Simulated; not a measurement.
**Single-point calculation, with input and output: MoSi2**

- system: MoSi2 (I4/mmm, 3 atoms in the cell)
- method: DFT, r2SCAN, plane waves, PAW, no spin polarisation

The structure derives from an entry of the Crystallography Open Database.

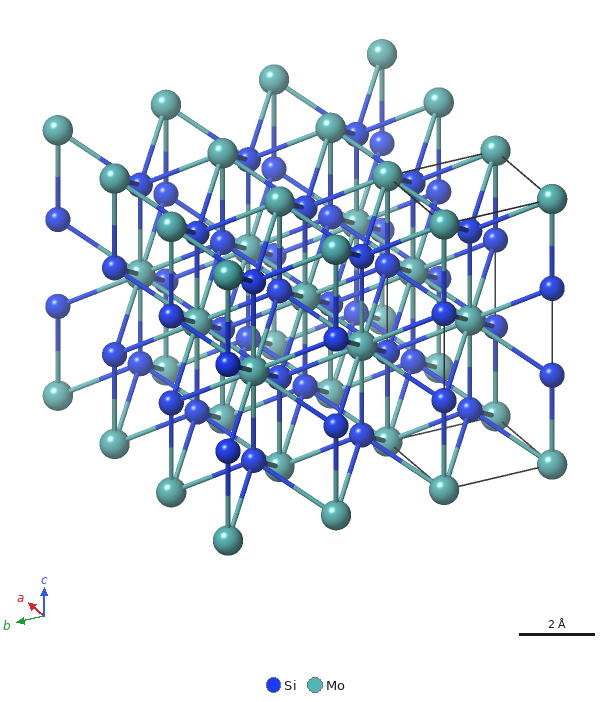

**Figure 1.** The structure as given in the input (ball-and-stick view of the cell 2 times as large as that of the calculation, set on its symmetry axes, repeated 3 × 3 × 1, seen at an oblique angle). An atom can appear more than once, as a periodic image.

**Results in brief**

| quantity | value |
| --- | --- |
| outcome | converged |
| space group (tolerance 0.01 Å) | I4/mmm (139) |
| electrons treated | 22 |
| free energy | −6248.9986 eV |
| Fermi energy | 14.975 eV |
| gap on the k-point mesh | none (metallic) |
| pressure | −11.14 GPa |
| largest force (length of the vector) | 0.003 eV/Å |
| hardware | 1 thread of Arm Neoverse V2, 24 GiB of memory available, shared host |
| wall time | 96 s |
| peak memory | 1.2 GiB |

**Notes**

Settings chosen away from the usual ones: kpoints.mp_grid.grid set to [22, 22, 22] (from [18, 18, 18]); hamiltonian.pseudopotentials set to {"kind": "paw", "source": "dft"}; basis.ecutwfc removed. The cell is under a tension of 11.1 GPa at this level, so it is not at its equilibrium volume.

**Input**
```yaml
crystal:
  lattice:
    - [-1.6346524393, 1.6346524393, 3.9744082506]
    - [1.6346524393, -1.6346524393, 3.9744082506]
    - [1.6346524393, 1.6346524393, -3.9744082506]
  atoms:
    - { symbol: Si, position: [0.3363518422, 0.3363518422, 0.0] }
    - { symbol: Si, position: [0.6636481578, 0.6636481578, 0.0] }
    - { symbol: Mo, position: [0.0, 0.0, 0.0] }
kpoints:
  mp_grid: { grid: [22, 22, 22] }
hamiltonian:
  xc: r2scan
  pseudopotentials: { kind: paw, source: dft }
scf:
  occupations: { method: gaussian, width: 0.1 }
output:
  forces: true
  eigenvalues: true
  stress: true
```

Command:
```bash
dft run input.yaml --threads 1 --pin off --max-ram 2560MiB --backend cpu --events-out ev --progress --plain --runs-dir out
```

**Output**
```
Engine: dft, aarch64-unknown-linux-gnu
Pseudopotentials: kind: paw
Pseudopotential: Si, paw, valence charge 4, recommended cutoff 580 eV (meta_gga), Si.paw
Pseudopotential: Mo, paw, valence charge 14, recommended cutoff 500 eV (normal), Mo.paw
Functional definition: r2SCAN
  parameter k0 = 0.174
  parameter k1 = 0.065
  parameter a1 = 4.9479
  exchange = r2scan_x(k0 = k0, k1 = k1, a1 = a1)
  correlation = r2scan_c
Crystal: 3 atoms, lattice volume = 42.480 Å³
Basis set: ecut = 580 eV, 1339 PW (Γ), exchange–correlation on 160×160×160 points (64 copies of the dense FFT grid, shifted against one another)
Bands: 15, of which v1, the nominal top of the filled ones, is band 11 counted from 1 (10 counted from 0)
Symmetry: 16 space group operations
Space group: I4/mmm (ITA 139), of the structure as read, at distance tolerance 3.5e-5 Å
k-points: 834 of 10648
Non-local potential: Si, projectors of the file, l = 0: 2, l = 1: 3, l = 2: 1
Non-local potential: Mo, projectors of the file, l = 0: 3, l = 1: 3, l = 2: 2, l = 3: 2
PAW form: soft (Blöchl's): semilocal exchange-correlation on the pseudo side does not see the compensation charge
PAW frozen core: Si, all of its file regenerated for the run's functional, with its waves, projectors, charges, couplings and local potential (the file was generated under x = pbe(κ = 0.804, μ = 0.2195149727645171), c = pbe(β = 0.06672455060314922))
PAW frozen core: Mo, regenerated for the run's functional (the file was generated under x = pbe(κ = 0.804, μ = 0.2195149727645171), c = pbe(β = 0.06672455060314922))
PAW one-centre angular grid: Si, 302 points (default); XC on 160 Gauss nodes
PAW one-centre angular grid: Mo, 590 points (default); XC on 203 of its mesh's 507 points in the sphere
Initial density: superposition of atomic densities (chi_scale 0.1, normalization cell, long waves kept (reshape's long-wave potential 0.00 eV rms))
Initial wavefunctions: pseudopotential atomic-orbital guess
Functional: x = r2scan, c = r2scan; τ floored in thin density (d = 2e-4 eV/Å³)
SCF iter   1: F=—  HF=-6250.005841 eV  |F-HF|=—  |Δ(HF+E_count)|=         —  Δρ=9.06e-2  dr2=5.37e0  dr2_τ=6.22e-1  ethr=3.10e-3  ⟨swp⟩=6.1  Hψ=79752  notcnv=0
preconditioner: auto → Kerker (q_TF=auto, 2.445 Å⁻¹)  [metal: Δε(μ)=0.002 eV  Ē_g=8.230 eV  σ=0.100 eV  W_gap=0.01  n_scr=10 (ndim 8)  ℏωp=21.3 eV  f_vac=0.000  D(μ)=0.51/eV (n_scr^D=0)]
SCF iter   2: F=—  HF=-6248.968357 eV  |F-HF|=—  |Δ(HF+E_count)|=    1.04e0  Δρ=3.14e-2  dr2=3.12e-1  dr2_τ=3.42e-1  ethr=3.10e-3  ⟨swp⟩=3.0  Hψ=33639  notcnv=0  defer=15
SCF iter   3: F=—  HF=-6248.991569 eV  |F-HF|=—  |Δ(HF+E_count)|=   2.32e-2  Δρ=1.58e-2  dr2=7.51e-2  dr2_τ=2.27e-3  ethr=1.42e-3  ⟨swp⟩=2.6  Hψ=22432  notcnv=0  defer=15
SCF iter   4: F=—  HF=-6248.998839 eV  |F-HF|=—  |Δ(HF+E_count)|=   7.27e-3  Δρ=2.62e-3  dr2=3.31e-3  dr2_τ=7.47e-4  ethr=3.41e-4  ⟨swp⟩=2.9  Hψ=22318  notcnv=0  defer=15
SCF iter   5: F=—  HF=-6248.998604 eV  |F-HF|=—  |Δ(HF+E_count)|=   2.35e-4  Δρ=5.93e-4  dr2=2.47e-4  dr2_τ=4.39e-5  ethr=1.50e-5  ⟨swp⟩=2.4  Hψ=20028  notcnv=0  defer=15
SCF iter   6: F=—  HF=-6248.998596 eV  |F-HF|=—  |Δ(HF+E_count)|=   7.87e-6  Δρ=8.67e-5  dr2=2.16e-6  dr2_τ=8.28e-7  ethr=1.12e-6  ⟨swp⟩=2.3  Hψ=17556  notcnv=0  defer=15
SCF iter   7: F=—  HF=-6248.998599 eV  |F-HF|=—  |Δ(HF+E_count)|=   2.38e-6  Δρ=2.81e-5  dr2=3.02e-7  dr2_τ=2.27e-8  ethr=9.80e-9  ⟨swp⟩=2.0  Hψ=18415  notcnv=0  defer=15
SCF iter   8: F=-6248.998599 eV  HF=-6248.998599 eV  |F-HF|=2.64e-9  |Δ(HF+E_count)|=   5.44e-7  Δρ=4.78e-6  dr2=1.23e-8  dr2_τ=1.12e-9  ethr=4.55e-10  ⟨swp⟩=7.1  Hψ=65492  notcnv=0
SCF 1 converged in 8 iterations: F = -6248.998599 eV  dr2 = 1.23e-8
  greatest PAW one-centre occupation: 0.985 electrons in one spin orbital (limit 2), on the Mo atom at site 2 (counted from 0), in its partial waves of l = 0
```

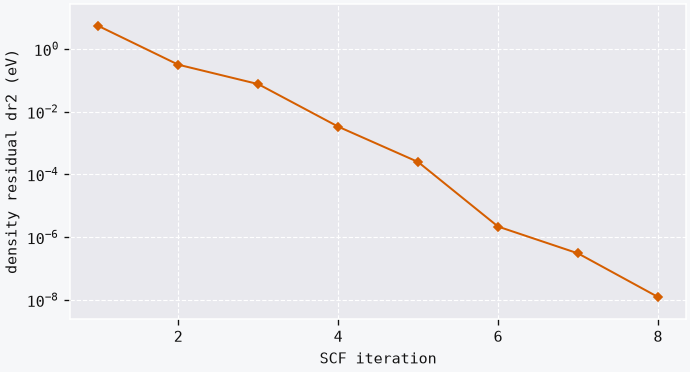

**Figure 2.** Convergence of the self-consistent field: density residual dr2 against the SCF iteration. The residual falls at every step.

```
SCF converged after 8 iterations
Free energy (F): -6248.998599 eV
Harris-Foulkes:  -6248.998599 eV  (|F-HF|=2.64e-9)
Internal energy: -6248.997663 eV  (E = F + TS)
E sigma→0 (E₀):  -6248.998131 eV
Entropy (-TS):   -0.000936 eV (-0.312 meV/atom)
Fermi energy:    14.974880 eV
--- Per-component energies (eV) ---
  E_band       = -80.828426
  E_kinetic    = 640.482447
  E_local      = -1380.950168  (includes V_loc(G=0)·N_el)
  E_nonlocal   = 271.341882
  E_hartree    = 435.288099
  E_xc         = -445.145172
  E_vxc        = -426.517859  (∫ρ·V_xc dr)
  E_paw        = -4093.944381  (= ΣΔE_a)
  E_vpaw       = -78.657145  (= ΣTr[D̂ρ^β])
  E_aug_tail   = -0.000006  (compensation charges beyond the density's cutoff)
  E_vtau       = 22.898704  (kinetic-family band-sum trace: ∫τ·v_τ [+ j·A + Jᵃ·Aᵃ] dr)
  E_ewald      = -1675.848539
  E_core_change = -0.221825  (= ΣΔE_core)
  E_smearing   = -0.000936  (= −TS)
  E_closure    = -0.000000  (closes the sum)
  Σ components = -6248.998599   (vs F -6248.998599, Δ=0.00e0)
--- Forces (eV/Å), atoms counted from 1 ---
  atom   1  Si     0.00000000    -0.00000000     0.00291669
  atom   2  Si     0.00000000     0.00000000    -0.00291669
  atom   3  Mo    -0.00000000    -0.00000000     0.00000000
  max |Σ_I F_I| component: 8.33e-17 eV/Å
--- Stress (GPa, compression-positive) ---
      -11.120627      -0.000000       0.000000
       -0.000000     -11.120627       0.000000
        0.000000       0.000000     -11.187523
  P = ⅓ Tr σ = -11.1429 GPa (-111.429 kbar)
--- Band table (eV; the first three rows and the last of 834) ---
  k-point 0: bands = ["-47.7307", "-21.1056", "-21.0602", "-21.0602", "1.2677", "8.5657", "11.4900", "12.1365", "12.3409", "12.3409", "15.2617", "18.0973", "18.3822", "18.3822", "18.6800"]
  k-point 1: bands = ["-47.7300", "-21.1048", "-21.0647", "-21.0640", "1.3324", "8.6218", "11.2174", "12.1462", "12.1811", "12.6387", "15.0087", "17.8531", "18.3030", "18.4177", "18.7522"]
  k-point 2: bands = ["-47.7282", "-21.1022", "-21.0775", "-21.0750", "1.5245", "8.7823", "10.7809", "11.7647", "12.1778", "13.1219", "14.3642", "17.4276", "18.2351", "18.5098", "18.8581"]
  k-point 833: bands = ["-47.7301", "-21.1274", "-21.0618", "-21.0618", "3.2550", "4.5571", "11.6621", "12.9311", "14.4016", "14.4016", "14.4150", "14.4150", "15.3912", "19.9899", "20.0793"]
```

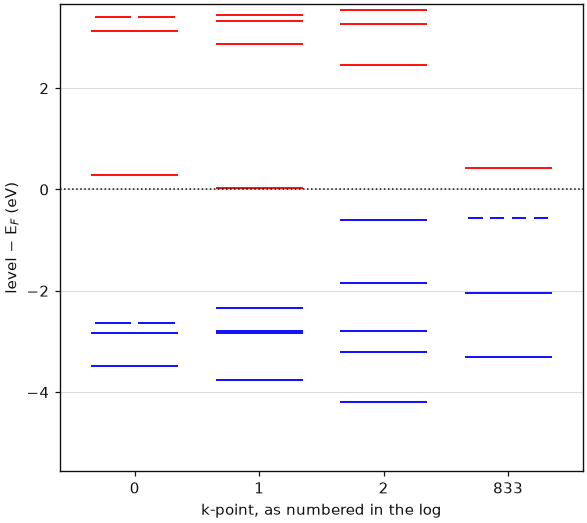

**Figure 3.** Kohn–Sham levels near the Fermi level (dotted) at the few k-points that the log prints; levels within 0.02 eV of each other stand side by side. The system is metallic on the full mesh.
